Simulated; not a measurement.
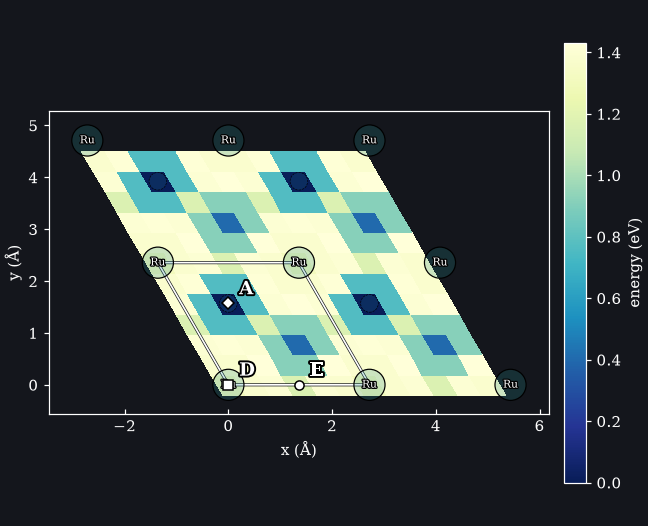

N on a Ru(001) slab cut from the P6_3/mmc phase, its upper half relaxed before the scan (4 atoms of substrate and one adsorbate in a 1 × 1 cell). N is moved over the surface cell; relaxed at each place: the height of the adsorbate's atoms; substrate rigid; the origin of the map has the adsorbate above Ru4. Places are given modulo a cell vector. The map is drawn in real space over the plane of the surface. The scan uses a 6 × 6 grid; 10 points were computed and 26 follow by symmetry. Energies are in eV, from the lowest grid point. With one adsorbate in each 1 × 1 cell, its nearest image is 2.7 Å away, so neighbouring adsorbates interact. Theory: DFT PBE, scalar-relativistic, plane waves, PAW. Settings: cutoff 420 eV, k-mesh 12×12×1, gaussian smearing 0.1 eV, no spin polarisation.

In the figure: one coloured cell a grid point, labelled circles for the atoms of the top layer and small ones for the second layer, the outline of one cell of the 2 × 2 shown, lettered points.

### Is E the lowest point of the computed grid?

No. E lies 1.17 eV above the lowest grid point, which is at a threefold hollow over a second-layer Ru atom, (2/6, 4/6) of the cell vectors.

### What kind of point is each of A, D, E: minimum, saddle, maximum or slope?

A: minimum; D: minimum; E: saddle point. (In these two coordinates alone; a stationary point may lie a little off the grid point.)

PAW datasets: the set soft_1.

Timing: the run behind this (5 atoms in its input) needed 20 min of wall time on one thread of Arm Neoverse V1. The command was `dft run input.yaml --threads 1 --pin off --max-ram 3072MiB --backend cpu --events-out ev --progress --plain --runs-dir out`. The host was shared, and the program was a development build.
